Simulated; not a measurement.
Single-point calculation, with input and output: CHF₂I

- system: CHF₂I, SMILES FC(F)I
- method: RKS r2SCAN-D4/def2-TZVPP

The geometry comes from this level: PBE0-D4/def2-TZVP. Figures and captions count atoms from 1; the log counts them from 0 in places.

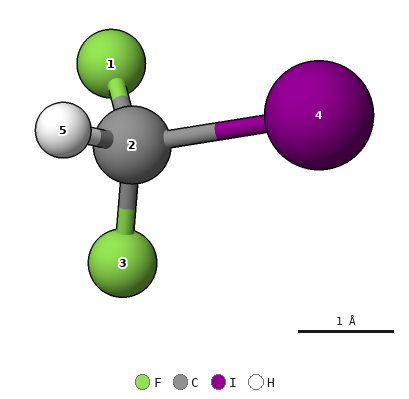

The structure (ball-and-stick view, seen at a tilt; atoms are numbered from 1 in the order of the input). Bond lengths as drawn: C–F 1.33 Å, C–H 1.09 Å and C–I 2.15 Å.

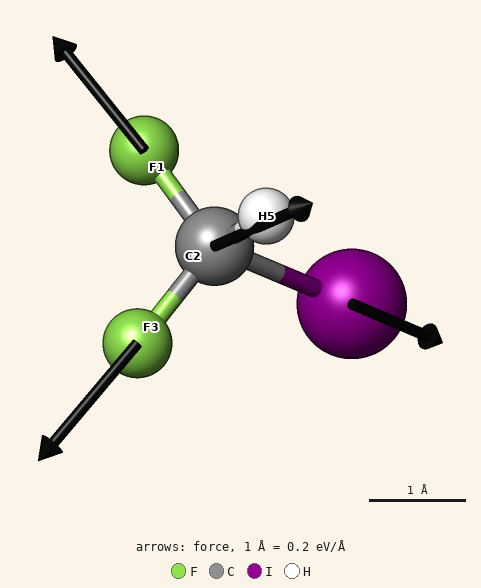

Forces on the atoms as black arrows (ball-and-stick view, seen at a tilt; atoms are numbered from 1 in the order of the input); the smallest are left out. The largest act on C2 (0.35 eV/Å); F1, F3 (0.33 eV/Å); I4 (0.29 eV/Å). The geometry is not a stationary point of this energy.

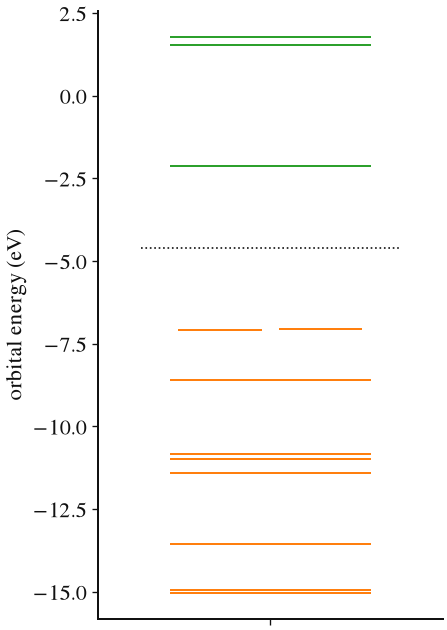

Orbital energies near the frontier; the dotted line parts filled from empty levels, and levels within 0.02 eV of each other stand side by side. Highest filled −7.07 eV, lowest empty −2.13 eV, 4.94 eV apart.

These pictures come from the run below.

Input file:
```yaml
crystal:
  periodic: [false, false, false]
  atoms:
    - {symbol: F, position_ang: [0.210980, -0.537290, 1.259843]}
    - {symbol: C, position_ang: [0.192681, -0.021969, 0.029503]}
    - {symbol: F, position_ang: [0.626103, -0.950026, -0.825203]}
    - {symbol: I, position_ang: [-1.810334, 0.574631, -0.487384]}
    - {symbol: H, position_ang: [0.830470, 0.860954, -0.018258]}
basis:
  gaussian: {orbitals: def2-TZVPP}
hamiltonian: {xc: r2scan, dispersion: d4}
output: {forces: true, orbitals: {seedname: orbitals}}
```

Log:
```
Functional definition: r2SCAN
  name "r2SCAN"
  cite "Furness, Kaplan, Ning, Perdew & Sun, J. Phys. Chem. Lett. 11, 8208 (2020) doi:10.1021/acs.jpclett.0c02405"
  cite "Furness, Kaplan, Ning, Perdew & Sun, J. Phys. Chem. Lett. 11, 9248 (2020) doi:10.1021/acs.jpclett.0c03077"
  parent r2scan
  parameter k0 = 0.174
  parameter k1 = 0.065
  parameter a1 = 4.9479
  exchange = r2scan_x(k0 = k0, k1 = k1, a1 = a1)
  correlation = r2scan_c
918 factors; their error is unknown
mean field evaluation 1: about -14589.3779 eV, gradient 3.2e1 eV
mean field evaluation 2: about -14586.3932 eV, gradient 5.1e1 eV
mean field evaluation 4: about -14591.0166 eV, gradient 1.9e0 eV
mean field evaluation 8: about -14591.0041 eV, gradient 3.8e-1 eV
mean field evaluation 16: about -14591.0043 eV, gradient 2.0e-5 eV
mean field -14591.00425674 eV, -536.2095162972 hartree, gradient 2.1e-5 eV, S^2 0.000000; 0 other end points of the search recorded, 0 dependent functions left out
the calculation of the forces begins
reference -14591.00426470 eV, -536.2095165898 hartree; 25, 25 occupied and 132, 132 virtual orbitals, 918 factors
Total energy: -14591.02441993 eV, -536.2102572808 hartree
Atom 0 at     0.210980    -0.537290     1.259843 Å, force     0.002454    -0.140941     0.300008 eV/Å
Atom 1 at     0.192681    -0.021969     0.029503 Å, force     0.168541     0.301378    -0.026321 eV/Å
Atom 2 at     0.626103    -0.950026    -0.825203 Å, force     0.102622    -0.240031    -0.203202 eV/Å
Atom 3 at    -1.810334     0.574631    -0.487384 Å, force    -0.270652     0.077530    -0.069253 eV/Å
Atom 4 at     0.830470     0.860954    -0.018258 Å, force    -0.002964     0.002064    -0.001232 eV/Å
Dipole moment:     0.145601     0.216777    -0.013909 e Å
```

Results in brief:

| quantity | value |
| --- | --- |
| outcome | converged |
| total energy | −14591.0244 eV |
| mean-field energy | −14591.0043 eV |
| dispersion energy | −0.0202 eV |
| SCF solution under orbital rotations | stable |
| HOMO | −7.07 eV |
| LUMO | −2.13 eV |
| largest force (length of the vector) | 0.346 eV/Å |
| dipole moment | 1.26 D |
| hardware | 2 CPU threads, shared host |
| wall time | 2.3 s (CPU time 4.2 s) |
| peak memory | 0.2 GiB |
